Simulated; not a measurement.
**Run report: In16Ga15As32 (charge −1), single-point calculation (part 1 of 2)**

In16Ga15As32 (defect cell, 63 atoms in the cell, total charge −1), computed with DFT PBE, scalar-relativistic, plane waves, PAW, spin-polarised.

The structure derives from a Materials Project entry.

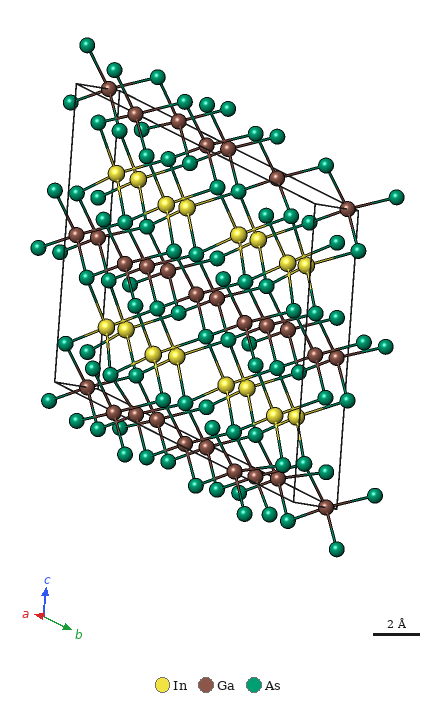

**Figure 1.** The structure as given in the input (ball-and-stick view of the cell of the calculation, seen at an oblique angle; bonded neighbours outside the cell are drawn too). An atom can appear more than once, as a periodic image.

Results in brief

- outcome: converged
- electrons treated: 884
- free energy: −301712.0815 eV
- Fermi energy: 7.155 eV
- gap on the k-point mesh: 0.13 eV
- net moment of the cell: 0.00 μB
- integrated absolute moment: 0.00 μB
- largest force (length of the vector): 0.076 eV/Å
- hardware: 8 threads of Arm Neoverse V2, 24 GiB of memory available, shared host
- wall time: 1.9 min (CPU time 15 min)
- peak memory: 4.5 GiB

Remarks

The program warns: some starting moments were not kept. The cell is charged and computed with a neutralising background, so its energy and pressure depend on the cell and aren't those of a real crystal. So coarse a mesh can miss the band edges, so the true gap of this method can be much smaller, or zero. The k-point mesh is coarse for a cell of this size, so the results may not be converged.

Input file
```yaml
crystal:
  lattice:
    - [-8.450002, -8.450002, 0.0]
    - [8.450002, -8.450002, 0.0]
    - [0.0, 8.450002, 11.924296]
  atoms:
    - { symbol: In, position: [0.626478184, 0.1268506845, 0.2432575572] }
    - { symbol: In, position: [0.8737528713, 0.3764138132, 0.7492546159] }
    - { symbol: In, position: [0.6337500285, 0.1234598968, 0.7570307678] }
    - { symbol: In, position: [0.8662873061, 0.3665538228, 0.2432138091] }
    - { symbol: In, position: [0.6232257755, 0.633504401, 0.7568989665] }
    - { symbol: In, position: [0.876690866, 0.8766164387, 0.2431916651] }
    - { symbol: In, position: [0.1163680178, 0.1162793921, 0.2431342589] }
    - { symbol: In, position: [0.3753499187, 0.3729505921, 0.7492920004] }
    - { symbol: In, position: [0.6260221258, 0.6271246702, 0.250854726] }
    - { symbol: In, position: [0.8734564954, 0.8838380964, 0.7571212884] }
    - { symbol: In, position: [0.1263184258, 0.1238576667, 0.7492457416] }
    - { symbol: In, position: [0.3735775271, 0.3746133668, 0.2509207687] }
    - { symbol: In, position: [0.1228976221, 0.6254363217, 0.7492285244] }
    - { symbol: In, position: [0.3770498604, 0.8762154109, 0.2509146537] }
    - { symbol: In, position: [0.1244957632, 0.6237063059, 0.2509350899] }
    - { symbol: In, position: [0.3833455107, 0.8733133542, 0.7568453413] }
    - { symbol: Ga, position: [-0.0019552107, 0.2481889701, 0.4962838168] }
    - { symbol: Ga, position: [0.7503719175, 0.0004717742, 0.498681616] }
    - { symbol: Ga, position: [-0.0032757886, 0.2467782518, -0.0033349716] }
    - { symbol: Ga, position: [0.7496179318, 0.5019374773, 0.5015337894] }
    - { symbol: Ga, position: [8.65947e-05, 0.7532717743, 0.0035050587] }
    - { symbol: Ga, position: [0.24995371, 1.64455e-05, 7.91086e-05] }
    - { symbol: Ga, position: [0.4998935672, 0.2500251682, 0.5000748714] }
    - { symbol: Ga, position: [0.7499637534, 0.5000243506, 8.15094e-05] }
    - { symbol: Ga, position: [-0.0001223764, 0.7500787804, 0.5000729355] }
    - { symbol: Ga, position: [0.2517955874, -0.000257942, 0.5015389744] }
    - { symbol: Ga, position: [0.5032300898, 0.2502166634, 0.0035002308] }
    - { symbol: Ga, position: [0.2481385968, 0.4982131179, 0.498580316] }
    - { symbol: Ga, position: [0.4998510526, 0.7498636058, -0.0032863348] }
    - { symbol: Ga, position: [0.2498710135, 0.5000040238, 6.74275e-05] }
    - { symbol: Ga, position: [0.5018413474, 0.7519616812, 0.5038545283] }
    - { symbol: As, position: [0.8157240733, 0.0658530003, 0.3808584922] }
    - { symbol: As, position: [0.8180691726, 0.0681798077, 0.9015810284], spin: 0.2 }
    - { symbol: As, position: [0.5683850364, 0.3166332473, 0.3841964916] }
    - { symbol: As, position: [0.8177143986, 0.5683626417, 0.8855010833] }
    - { symbol: As, position: [0.3154952367, 0.0675747168, 0.3840805323] }
    - { symbol: As, position: [0.5676099428, 0.3171435593, 0.88549121] }
    - { symbol: As, position: [0.8174355609, 0.5656624201, 0.3840760488] }
    - { symbol: As, position: [0.3182742409, 0.0678355016, 0.8855065766] }
    - { symbol: As, position: [0.582905613, 0.8330352174, 0.9011603908], spin: 0.2 }
    - { symbol: As, position: [0.0649738072, 0.3150151482, 0.3808191208] }
    - { symbol: As, position: [0.3161327254, 0.5662343539, 0.8833107149] }
    - { symbol: As, position: [0.5680909579, 0.8181910541, 0.3866459775] }
    - { symbol: As, position: [0.0668684375, 0.3169709241, 0.8831596996] }
    - { symbol: As, position: [0.3184142073, 0.5685098212, 0.3866250364] }
    - { symbol: As, position: [0.0671089704, 0.8176400323, 0.8855302405] }
    - { symbol: As, position: [0.0664694047, 0.8185346302, 0.3841582185] }
    - { symbol: As, position: [0.9318720713, 0.4316597255, 0.6135389409] }
    - { symbol: As, position: [0.6824286818, 0.1816539819, 0.6160599315] }
    - { symbol: As, position: [0.9323041054, 0.4316922977, 0.1146542627] }
    - { symbol: As, position: [0.681799412, 0.1668521454, 0.0988707802], spin: 0.2 }
    - { symbol: As, position: [0.9165848162, 0.9318378087, 0.0987131539], spin: 0.2 }
    - { symbol: As, position: [0.4334240252, 0.434446984, 0.6160392639] }
    - { symbol: As, position: [0.6821908476, 0.68289904, 0.1146947192] }
    - { symbol: As, position: [0.9315243644, 0.9325753327, 0.616100591] }
    - { symbol: As, position: [0.1815213836, 0.1819995216, 0.613524759] }
    - { symbol: As, position: [0.432882156, 0.4338066879, 0.1169253221] }
    - { symbol: As, position: [0.6842691221, 0.6851745556, 0.6193366131] }
    - { symbol: As, position: [0.1816157584, 0.1823543163, 0.1146562761] }
    - { symbol: As, position: [0.4328457161, 0.9322499308, 0.114710784] }
    - { symbol: As, position: [0.1837309144, 0.6830444237, 0.116984866] }
    - { symbol: As, position: [0.4350188119, 0.934368416, 0.6193104658] }
    - { symbol: As, position: [0.1843293151, 0.6835329154, 0.6159673557] }
magnetization:
  spin_polarized: true
total_charge: -1
basis:
  ecutwfc: 420
  fft_grid_basis: typed
kpoints:
  mp_grid: { grid: [1, 1, 1] }
hamiltonian:
  xc: pbe
  pseudopotentials: { kind: paw }
scf:
  occupations: { method: gaussian, width: 0.05 }
output:
  forces: true
  stress: false
  eigenvalues: true
  bader: true
  write_density: true
  volumetric_format: npy
  populations: true
```

Launch command:
```bash
dft run input.yaml --threads 8 --pin off --max-ram 16384MiB --backend cpu --events-out ev --progress --plain --runs-dir out
```

The program's output
```
Engine: dft, aarch64-unknown-linux-gnu
Pseudopotentials: kind: paw
Pseudopotential: In, paw, valence charge 13, recommended cutoff 420 eV (normal), In.paw
Pseudopotential: Ga, paw, valence charge 13, recommended cutoff 420 eV (normal), Ga.paw
Pseudopotential: As, paw, valence charge 15, recommended cutoff 420 eV (normal), As.paw
Functional definition: PBE
  parameter kappa = 0.804
  parameter beta = 0.06672455060314922
  exchange = pbe_x(kappa = kappa, mu = beta*pi^2/3)
  correlation = pbe_c(beta = beta)
Crystal: 63 atoms, lattice volume = 1702.850 Å³
Basis set: ecut = 420 eV, 33395 PW (Γ), exchange–correlation on 160×160×200 points (8 copies of the dense FFT grid, shifted against one another)
Bands: 531, of which v1, the nominal top of the filled ones, is band 442 counted from 1 (441 counted from 0)
Symmetry: 1 space group operations
Space group: P1 (ITA 1), of the structure as read, at distance tolerance 1.2e-4 Å
Magnetic group: BNS 1.1 (UNI 1), of the structure as read, at distance tolerance 1.2e-4 Å
k-points: 1
Non-local potential: In, projectors of the file, l = 0: 2, l = 1: 2, l = 2: 2, l = 3: 2
Non-local potential: Ga, projectors of the file, l = 0: 2, l = 1: 2, l = 2: 3, l = 3: 1
Non-local potential: As, projectors of the file, l = 0: 2, l = 1: 2, l = 2: 3, l = 3: 1
PAW form: soft (Blöchl's): semilocal exchange-correlation on the pseudo side does not see the compensation charge
PAW one-centre angular grid: In, 590 points (default); XC on 64 Gauss nodes
PAW one-centre angular grid: Ga, 590 points (default); XC on 64 Gauss nodes
PAW one-centre angular grid: As, 590 points (default); XC on 64 Gauss nodes
Initial density: superposition of atomic densities (chi_scale 0.1, normalization cell)
Starting moments: Σ|m| = 0.8 μB on 4 of 63 sites
Initial wavefunctions: pseudopotential atomic-orbital guess
Functional: x = pbe(κ = 0.804, μ = 0.2195149727645171), c = pbe(β = 0.06672455060314922)
iter 1 solved again at ethr=2.63e-3 eV; its pass at ethr=3.10e-3 eV (dr2=2.32e1 eV) is discarded
SCF iter   1: F=—  HF=-301717.313585 eV  |F-HF|=—  |Δ(HF+E_count)|=         —  Δρ=1.58e-2 (↑1.58e-2 ↓1.57e-2)  dr2=2.33e1  dr2_m=1.96e-1  M=0.192 μB ∫|m|=0.219 μB  β_m=0.30  ethr=2.63e-3  ⟨swp⟩=2.0  Hψ=5066  notcnv=0
preconditioner: auto → Resta (q_TF=auto, 2.446 Å⁻¹)  ε∞=3.6  [insulator: Δε(μ)=0.072 eV  Ē_g=13.280 eV  σ=0.050 eV  W_gap=0.68  n_scr=436 (ndim 8)  ℏωp=21.4 eV  f_vac=0.013  D(μ)=34.55/eV (n_scr^D=210)  ε∞_Penn≈3.6]
spin=Collinear: Resta preconditioning applied to the charge; magnetization (m = ρ↑ − ρ↓) channel mixes plain (no charge-response kernel on spin).
SCF iter   2: F=—  HF=-301713.745228 eV  |F-HF|=—  |Δ(HF+E_count)|=    3.57e0  Δρ=1.14e-2 (↑1.14e-2 ↓1.13e-2)  dr2=9.94e0  dr2_m=9.72e-2  M=0.132 μB ∫|m|=0.167 μB  β_m=0.30  ethr=2.63e-3  ⟨swp⟩=2.0  Hψ=1236  notcnv=0
SCF iter   3: F=—  HF=-301712.002268 eV  |F-HF|=—  |Δ(HF+E_count)|=    1.74e0  Δρ=4.67e-3 (↑4.67e-3 ↓4.64e-3)  dr2=1.02e0  dr2_m=4.83e-2  M=0.071 μB ∫|m|=0.115 μB  β_m=0.30  ethr=1.12e-3  ⟨swp⟩=3.0  Hψ=1602  notcnv=0
SCF iter   4: F=—  HF=-301712.014713 eV  |F-HF|=—  |Δ(HF+E_count)|=   1.24e-2  Δρ=2.40e-3 (↑2.39e-3 ↓2.40e-3)  dr2=3.08e-1  dr2_m=2.40e-2  M=0.054 μB ∫|m|=0.094 μB  β_m=0.30  ethr=1.15e-4  ⟨swp⟩=2.0  Hψ=1968  notcnv=0  defer=10
SCF iter   5: F=—  HF=-301712.053912 eV  |F-HF|=—  |Δ(HF+E_count)|=   3.92e-2  Δρ=1.16e-3 (↑1.11e-3 ↓1.16e-3)  dr2=3.17e-2  dr2_m=1.19e-2  M=0.044 μB ∫|m|=0.078 μB  β_m=0.30  ethr=3.48e-5  ⟨swp⟩=2.0  Hψ=1322  notcnv=0  defer=10
SCF iter   6: F=—  HF=-301712.067049 eV  |F-HF|=—  |Δ(HF+E_count)|=   1.31e-2  Δρ=7.35e-4 (↑7.30e-4 ↓7.35e-4)  dr2=1.07e-2  dr2_m=5.92e-3  M=0.037 μB ∫|m|=0.066 μB  β_m=0.30  ethr=3.59e-6  ⟨swp⟩=2.0  Hψ=1780  notcnv=0  defer=10
SCF iter   7: F=—  HF=-301712.078720 eV  |F-HF|=—  |Δ(HF+E_count)|=   1.17e-2  Δρ=4.69e-4 (↑4.69e-4 ↓4.62e-4)  dr2=1.60e-3  dr2_m=2.95e-3  M=0.032 μB ∫|m|=0.056 μB  β_m=0.30  ethr=1.21e-6  ⟨swp⟩=2.0  Hψ=1310  notcnv=0  defer=10
Mixer restart at iter 7: flushing history
spin-set hold released at iteration 7 (site moments contracting): the magnetisation degrees of freedom join the quasi-Newton model from the next iteration; the mixer history was flushed
SCF iter   8: F=—  HF=-301712.079370 eV  |F-HF|=—  |Δ(HF+E_count)|=   6.50e-4  Δρ=3.32e-4 (↑3.32e-4 ↓3.30e-4)  dr2=9.86e-4  dr2_m=1.48e-3  M=0.026 μB ∫|m|=0.047 μB  β_m=0.64  ethr=1.81e-7  ⟨swp⟩=2.0  Hψ=1658  notcnv=0  defer=10
SCF iter   9: F=—  HF=-301712.081004 eV  |F-HF|=—  |Δ(HF+E_count)|=   1.63e-3  Δρ=3.82e-5 (↑3.78e-5 ↓3.82e-5)  dr2=1.04e-4  dr2_m=7.91e-6  M=0.009 μB ∫|m|=0.018 μB  β_m=0.60  ethr=1.12e-7  ⟨swp⟩=2.0  Hψ=1150  notcnv=0  defer=10
SCF iter  10: F=—  HF=-301712.081088 eV  |F-HF|=—  |Δ(HF+E_count)|=   8.41e-5  Δρ=2.49e-5 (↑2.49e-5 ↓2.31e-5)  dr2=3.55e-5  dr2_m=2.99e-6  M=0.006 μB ∫|m|=0.012 μB  β_m=0.80  ethr=1.18e-8  ⟨swp⟩=2.0  Hψ=1780  notcnv=0  defer=10
SCF iter  11: F=—  HF=-301712.081496 eV  |F-HF|=—  |Δ(HF+E_count)|=   4.08e-4  Δρ=1.11e-5 (↑8.80e-6 ↓1.11e-5)  dr2=1.43e-5  dr2_m=3.13e-7  M=0.002 μB ∫|m|=0.005 μB  β_m=0.71  ethr=4.01e-9  ⟨swp⟩=2.0  Hψ=1482  notcnv=0  defer=10
SCF iter  12: F=—  HF=-301712.081503 eV  |F-HF|=—  |Δ(HF+E_count)|=   7.17e-6  Δρ=3.14e-6 (↑3.14e-6 ↓2.87e-6)  dr2=2.07e-6  dr2_m=2.76e-8  M=0.001 μB ∫|m|=0.002 μB  β_m=0.75  ethr=1.62e-9  ⟨swp⟩=2.0  Hψ=1782  notcnv=0  defer=10
SCF iter  13: F=—  HF=-301712.081504 eV  |F-HF|=—  |Δ(HF+E_count)|=   9.49e-7  Δρ=1.59e-6 (↑1.50e-6 ↓1.59e-6)  dr2=8.45e-7  dr2_m=3.16e-9  M=0.000 μB ∫|m|=0.000 μB  β_m=0.62  ethr=2.34e-10  ⟨swp⟩=2.0  Hψ=1484  notcnv=0  defer=10
SCF iter  14: F=—  HF=-301712.081504 eV  |F-HF|=—  |Δ(HF+E_count)|=   1.08e-7  Δρ=5.33e-7 (↑5.33e-7 ↓5.22e-7)  dr2=2.54e-8  dr2_m=1.10e-9  M=0.000 μB ∫|m|=0.000 μB  β_m=0.79  ethr=1.13e-11  ⟨swp⟩=8.0  Hψ=5097  notcnv=0
SCF iter  15: F=-301712.081504 eV  HF=-301712.081504 eV  |F-HF|=1.22e-9  |Δ(HF+E_count)|=   1.15e-8  Δρ=1.90e-7 (↑1.90e-7 ↓1.89e-7)  dr2=4.54e-9  dr2_m=1.28e-10  M=0.000 μB ∫|m|=0.000 μB  ethr=2.87e-12  ⟨swp⟩=3.0  Hψ=2613  notcnv=0
SCF 1 converged in 15 iterations: F = -301712.081504 eV  dr2 = 4.54e-9
  greatest PAW one-centre occupation: 0.999 electrons in one spin orbital (limit 2), on the As atom at site 32 (counted from 0), in its partial waves of l = 2
```

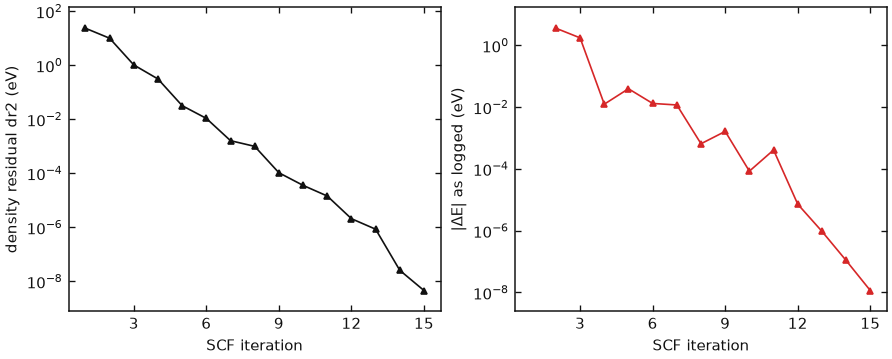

**Figure 2.** Convergence of the self-consistent field: density residual dr2 and size of the energy change against the SCF iteration. The residual falls at every step.

```
WARN: the starting moments were not kept: the SCF closed with an absolute magnetisation of 8.5e-5 μB, where they sum to 0.8 μB in size (4 sites). That is at most 0.1 of that sum. Measured as dr2_m measures the in/out step, that magnetisation stands 5.0e-11 eV from none, at or under the dr2_threshold of 1.0e-7 eV: it is no larger than a step whose dr2_m would equal this threshold. The system may hold no moment; this SCF shows only that its start led to no more than that. To try another start: raise the starting moments (crystal.atoms[].spin, magnetization.per_species, magnetization.initial_magnetization, or on a non-collinear deck that types none of these the spinor_matrix: blocks that start its atoms; where the total moment is fixed, keep their sum and leave initial_magnetization as it is; typed ones take the place of any that the run laid by itself, positive ones on a crystal's lanthanoids without a Hubbard term where scf.initial_density.shell_occupations: [] is typed) or, if the notice of its spin-set hold's release reads "site moments contracting" or "site moments show no strong build", lengthen the hold (scf.mixing.spin_hold: { on: { confirm: 4 } }). Each may lead to a state that holds a moment. A second SCF, from the converged charge density, with the starting moments and any scf.initial_density.shell_occupations laid on it anew, would have followed, and was not run: the deck does not ask for one (magnetization.retry_lost_moments is false, the default). To let it run, set magnetization.retry_lost_moments: true and run the deck again, where that key's refused combinations let it; where memory then withholds it, that run's warning says so.
SCF converged after 15 iterations
Magnetization: 0.0000 μB (442.0000 up, 442.0000 down)
Absolute magnetization: 0.0001 μB (∫|ρ↑−ρ↓|, with the PAW one-centre terms)
Spin contamination: 0.0000 ħ² per cell (⟨S²⟩ above its minimum at these occupations)
```
